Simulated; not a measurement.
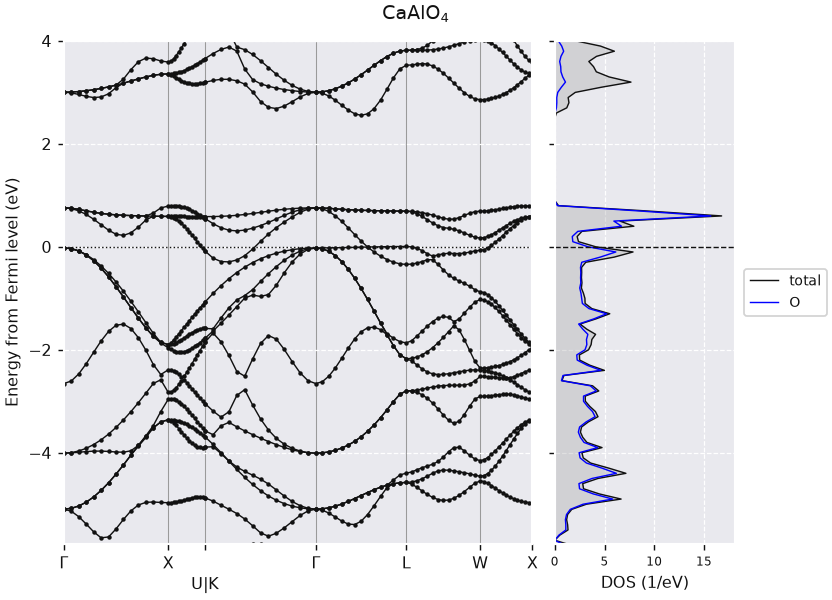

Band structure and density of states. Energies are counted from the Fermi level. The partial curves are projected on Löwdin-orthogonalised atomic shells.

Q: Which Bravais lattice do the labels of the path belong to?

A: A face-centred cubic lattice: the path Γ–X–U|K–Γ–L–W–X runs through the special points of its Brillouin zone.

System: CaAlO4, space group F-43m, 6 atoms in the cell.

Space group F-43m (No. 216). a = 6.447 Å, b = 6.447 Å, c = 6.447 Å, α = 90.00°, β = 90.00°, γ = 90.00°
| atom | site | symmetry | x | y | z |
| --- | --- | --- | --- | --- | --- |
| Ca | 4c | -43m | 0.2500 | 0.2500 | 0.2500 |
| Al | 4a | -43m | 0.0000 | 0.0000 | 0.0000 |
| O | 16e | .3m | 0.6276 | 0.1276 | 0.1276 |

Computed with an electronic-structure code: DFT PBE, scalar-relativistic, plane waves, PAW, no spin polarisation, 10×10×10 k mesh, 420 eV cutoff.

Q: Does this material conduct, going by its bands?

A: A metal: bands cross the Fermi level along this path.

Q: Where is the tallest peak in the window, and which states make it?

A: The tallest peak in the window is at 0.6 eV; by projected weight it is O almost alone.

Q: Which levels at X lie nearest to the Fermi level?

A: At X the nearest levels lie 1.90 eV below and 0.59 eV above the Fermi level.

Q: What is the density of states at the Fermi level?

A: The density of states at the Fermi level isn't well fixed here: it changes fast, and within 0.3 eV it runs from 2.2 to 7.9 per eV and cell.

The structure is an invented one, so it need not be a known or stable phase. The electron count is odd and the run has no spin polarisation, so a magnetic state may lie lower.

Cost: the PBE single point behind this (6 atoms in its input) took 33 s (wall time) on one thread of Intel Xeon 6975P-C (Granite Rapids), with a peak memory of 0.43 GiB. Launch command: `dft run input.yaml --threads 1 --pin off --max-ram 2560MiB --backend cpu --events-out ev --progress --plain --runs-dir out`. The host was shared, so the time is rough. The program was a development build.
